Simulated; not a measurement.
# States at the (001) surface of MoSi₂

A free-standing slab of MoSi₂ with (001) faces, 12 atoms in the cell. Computed with PBE (a plane-wave cutoff of 420 eV and 12 × 12 × 1 k-points). Curves are smoothed (Gaussian, σ = 0.15 eV).

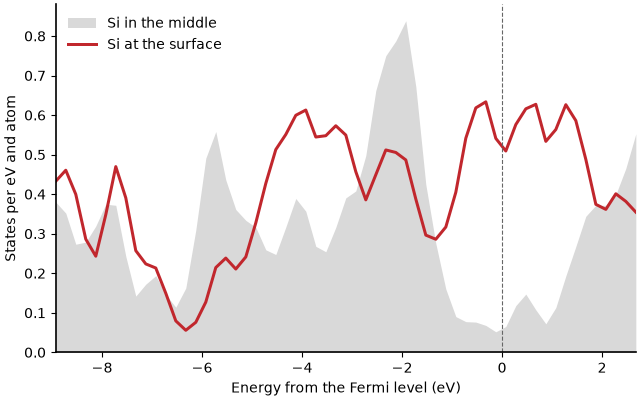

At the Fermi level a surface Si atom has 0.52 states per eV, a Si atom in the middle 0.060. Both layers compared hold Si alone. Within 1 eV below zero the surface layer's states are mainly Si 3p (77 %) with Si 3s (23 %), those in the middle mostly Si 3p (80 %) with Si 3s (20 %).

So thin a slab has no true bulk in its middle.

Measured cost: 47 s on 4 threads of Intel Xeon at 2.50GHz (Skylake/Cascade Lake), shared host (SCF, states at listed k-points and DOS, PBE, Si2Mo, 12 atoms, k-mesh 12×12×1, cutoff 420 eV).
